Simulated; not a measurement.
# SrC₂: band edges and thermopower

SrC₂ (space group I4/mmm, No. 139), a = 4.114 Å and c = 6.766 Å. Bands from the unnamed code (PBEsol, 14 × 14 × 14 k-points) were interpolated to a fine mesh. Transport follows from them with one relaxation time τ for all states and with bands that stay as they are when carriers are added. The run uses the measured cell.

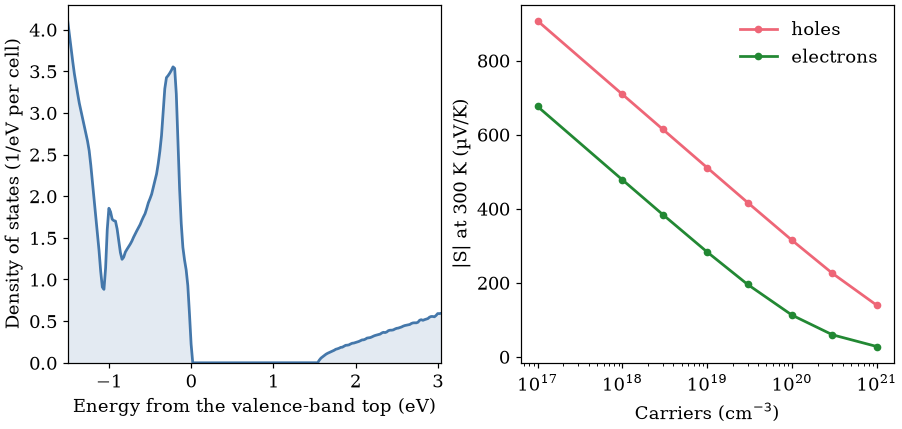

The computed gap is 1.55 eV; gaps from PBEsol are as a rule too small. Within 0.3 eV of the edges of the gap the cell has 0.69 states below and 0.037 above, both spins counted. Where an edge holds more states, the same number of carriers leaves the Fermi level further out of the band, so |S| is larger for holes: 315 against 112 µV/K for electrons at 10²⁰ cm⁻³.

Wall times in the study that this comes from, which may hold more runs than are used here (unnamed code, PBEsol, SrC2, 3 atoms, cutoff 420 eV), all on 4 threads of Arm Neoverse V2, shared host:

| run | k-mesh | dense mesh | runs | wall time |
| --- | --- | --- | --- | --- |
| SCF | 6×6×6 | – | 1 | 0.51 s |
| relaxation of atoms | 10×10×10 | – | 1 | 5.3 s |
| SCF, dense-mesh levels and bands, from a saved state | 10×10×10 | 14×14×14 | 1 | 3 s |
| SCF and states at listed k-points, from a saved state | 10×10×10 | – | 3 | 1.5 to 2.2 s each |

Each time is that of one step. Some steps read the files of earlier runs, which need not all be listed here.
